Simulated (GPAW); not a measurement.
# Optical spectrum of AgBr, level by level, part 2 of 2

Settings are changed, step by step, from a base run on AgBr. The cell comes from an older database entry, whose edges can differ from later determinations, mostly by under a per cent.

GPAW 26.7.0; DFT, PBE, plane-wave PAW (GPAW data sets), scalar-relativistic, RPA, optical limit.

So far. Step 6 (ALDA kernel): ε∞ goes from 5.71 to 5.82 and the main peak stays at 4.41 eV, at about the same cost with the bands' step included (this step alone took 5.5 s, against 4.4 s). Step 7 (Fewer bands): ε∞ goes from 5.71 to 5.47 and the main peak stays at 4.41 eV, at about the same cost with the bands' step included (this step alone took 3.2 s, against 4.4 s).

The database entry behind the starting cell differs from later determinations by our own check (about 0.6 % short of the room-temperature cell), so it need not match the best structure at ambient conditions.

## 8. Coarser mesh, 6×6×6

The spectrum is a sum over the zone, so the mesh is the first thing to converge.

This step: DFT, PBE, plane-wave PAW (GPAW data sets), scalar-relativistic, bands at fixed density (GPAW 26.7.0).

Contents of nscf.py:

```python
from ase.dft.bandgap import bandgap
from gpaw import GPAW, FermiDirac

calc = GPAW('gs.gpw').fixed_density(kpts={'size': (6, 6, 6), 'gamma': True}, nbands=32, convergence={'bands': 26},
                                    occupations=FermiDirac(0.001), txt='nscf.txt')
print('gap (eV)', bandgap(calc, output=None)[0])
print('direct gap (eV)', bandgap(calc, direct=True, output=None)[0])
calc.write('full.gpw', mode='all')
```

The run is started by

```bash
OMP_NUM_THREADS=1 python nscf.py
```

Numbers of over 12 decimals in the logs are rounded to 6 here.

The log of the run:

```text
Diagonalizing LCAO Hamiltonian
Converting LCAO to pw mode
convergence criteria:
- Maximum integral of absolute [eigenst]ate change: 4e-08 eV^2 / valence electron
maximum number of iterations: 150

SCF iterations
|iter     |      energy | eigst |  dens |
|iter:   1||             | +2.56 |       |
|iter:   2||             | +0.72 |       |
|iter:   3||             | -1.41 |       |
|iter:   4||             | -3.08 |       |
|iter:   5||             | -4.86 |       |
|iter:   6||             | -6.22 |       |
|iter:   7||             | -7.33 |       |
|iter:   8||             | -8.24c|       |
SCF steps: 8
  __  _  _
 | _ |_)|_||  |
 |__||  | ||/\| - 26.7.0

Versions:
  Python: 3.12.14
  ASE:    3.29.0
  Numpy:  2.5.5
  Scipy:  1.18.1
  Libxc:  7.0.0

Input parameters:
  mode=PW(ecut=450.000000),
  convergence={'bands': 26},
  gpts=array([20, 20, 20]),
  kpts=MonkhorstPack(size=(6, 6, 6), gamma=True),
  maxiter=150,
  nbands=32,
  occupations=Occupations(name='fermi-dirac', width=0.001, fixmagmom=False),
  parallel={},
  xc=XC(name='PBE')

--- standard output ---
gap (eV) 0.654655
direct gap (eV) 2.614624
```

Wall time 6 s (1 thread of Arm Neoverse V2, shared host); peak memory 0.15 GiB.

Against step 2 (now k-mesh 6×6×6), the gap on the k-mesh stays at 0.65 eV.

## 9. Dielectric function on the coarser mesh, 6×6×6

This step: DFT, PBE, plane-wave PAW (GPAW data sets), scalar-relativistic, RPA, optical limit (GPAW 26.7.0).

Contents of df.py:

```python
from gpaw.response.df import DielectricFunction

df = DielectricFunction('full.gpw', frequencies={'type': 'nonlinear', 'domega0': 0.03, 'omega2': 8},
                        ecut=50,
                        eta=0.2,
                        nbands=26,
                        txt='df.txt')
for direction in ['x']:
    df.get_dielectric_function(xc='RPA', direction=direction, filename=f'df_{direction}.csv')
```

The run is started by

```bash
OMP_NUM_THREADS=1 python df.py
```

The log of the run:

```text
Using integrator: PointIntegrator
NonLinearFrequencyDescriptor(from 0.000 to 79.533 eV, 519 points)
Nonperiodic BCs:  [False False False]
Using integrator: PointIntegrator
NonLinearFrequencyDescriptor(from 0.000 to 79.533 eV, 519 points)
Nonperiodic BCs:  [False False False]

Calculating chi0 body with:
    Ground state adapter containing:
    Number of spins: 1
    Number of kpoints: 216
    Number of irreducible kpoints: 16
    Number of completely occupied states: 12
    Number of partially occupied states: 12

    Linear response parametrization:
    q_c: [0.0, 0.0, 0.0]
[...]
Calculating chi0 optical extensions with:
    Ground state adapter containing:
    Number of spins: 1
    Number of kpoints: 216
    Number of irreducible kpoints: 16
    Number of completely occupied states: 12
    Number of partially occupied states: 12

    Linear response parametrization:
    Number of frequency points: 519
    Planewave cutoff: 50.0
    Number of bands: 26
    Number of planewaves: 27
    Broadening (eta): 0.2
Integrating chi0 head and wings.

Symmetries of q_c:
    Direct symmetries (Uq -> q): 48
    Indirect symmetries (TUq -> q): 0
In total 48 allowed symmetries.

16 groups of equivalent kpoints. 92.592593% reduction.

Integral kind: spectral function wings
```

Run time: 2.7 s. Hardware: 1 thread; peak memory 0.23 GiB.

Numbers from this step:

```
electronic dielectric constant ε∞, mean over x, y and z (by symmetry where fewer were run) : 5.860
```

The sum runs over mesh points 0.32 Å⁻¹ apart with no interpolation, so peaks are partly noise of the mesh, and static values can be far off.

The Im ε has structure finer than the step of the table below, so its rows give means over 1 eV, whole bins alone (the curve runs from 0 to 19.1 eV). Peaks (eV: height): base run 4.4: 9.62; dielectric function on the coarser mesh, 6×6×6 4.7: 9.90, 7.0: 5.09.

The runs together. Table of Im ε by photon energy; means over each step:

```
photon energy (eV)  base run  dielectric function on the coarser mesh, 6×6×6
                 1    0.0923                                           0.104
                 2     0.364                                           0.488
                 3      2.31                                            2.82
                 4      7.01                                            7.01
                 5      6.90                                            7.02
                 6      4.17                                            3.39
                 7      3.22                                            4.27
                 8      3.69                                            3.26
                 9      2.87                                            2.89
                10      2.81                                            2.84
                11      2.30                                            2.28
                12      1.93                                            1.93
                13      1.31                                            1.33
                14     0.951                                           0.932
                15     0.871                                           0.855
                16     0.813                                           0.861
                17     0.691                                           0.644
                18     0.684                                           0.670
```

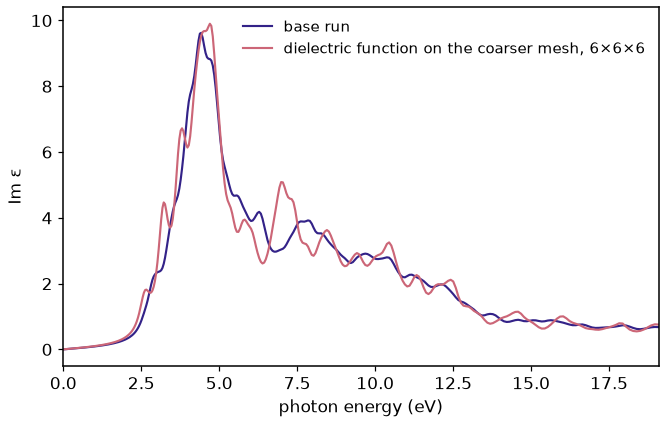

Im ε against photon energy.

ε∞ goes from 5.71 to 5.86, in 47 % of the base run's time with the bands' step included (this step alone took 2.7 s, against 4.4 s).

## 10. The ladder

Times include the step that made the bands; memory is that of the last step alone.

Times are for 1 thread of Arm Neoverse V2, shared host. Results by setting:

```
no.                                                               run  electronic dielectric constant ε∞, mean over x, y and z (by symmetry where fewer were run)   time  memory (GiB)
  1                                          dielectric function, RPA                                                                                       5.707   19 s          0.24
  2                                         local-field cutoff, 20 eV                                                                                       5.707   18 s          0.22
  3                            bootstrap kernel with scissors of 2 eV                                                                                       5.242   19 s          0.24
  4                                                       ALDA kernel                                                                                       5.816   20 s          0.51
  5                                                       fewer bands                                                                                       5.468   17 s          0.23
  6  dielectric function on the coarser mesh, 6×6×6 (k not converged)                                                                                       5.860  8.7 s          0.23
```

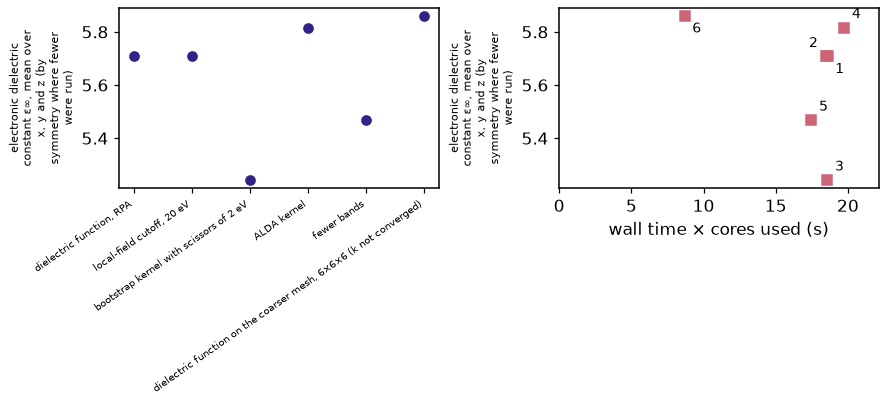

The series as plots; the last panel sets the first result against cost, with the runs numbered as in the table.

## 11. What came out

```
electronic dielectric constant ε∞, mean over x, y and z (by symmetry where fewer were run) (RPA) : 5.71
main peak of Im epsilon, first axis                                                              : 4.41 eV
```

**Reading.** ε∞ moves most in “bootstrap kernel with scissors of 2 eV” (-8 %), “fewer bands” (-4 %) and “dielectric function on the coarser mesh, 6×6×6” (+3 %). It changes by under 1 % in “local-field cutoff, 20 eV”. On the mesh the gap is 0.65 eV and the least direct gap 2.61 eV, so on this mesh the band edges lie at different points. Across the runs of step 10 the electronic dielectric constant ε∞, mean over x, y and z (by symmetry where fewer were run) runs from 5.24 (bootstrap kernel with scissors of 2 eV) to 5.86 (dielectric function on the coarser mesh, 6×6×6 (k not converged)). In the base spectrum excitons and phonon-assisted transitions are missing; PBE gaps are as a rule too small, which pulls the onset down and ε∞ up. Long-range and bootstrap kernels model the attraction of electron and hole only roughly. The sum runs over mesh points, so small or evenly spaced maxima can still be ripples of the mesh. The curves end at 19 eV, about where the summed bands run out. In this version of GPAW the matrix elements of the optical limit are incomplete, which can lower ε − 1 by up to a tenth where first-row anions or d states rule, and shift it by more in d metals.

[Machine, clock and banner lines and Python warnings are left out of the logs.]

[Logs are printed without paths, hosts, clocks, repeated set-up lines and the standing remarks that a program may print on its own settings, such as how far it seeks lower states.]

[Hosts, paths, dates, database ids (printed as entryN), source tags and the programs' standing remarks are cut or masked in the printed files.]
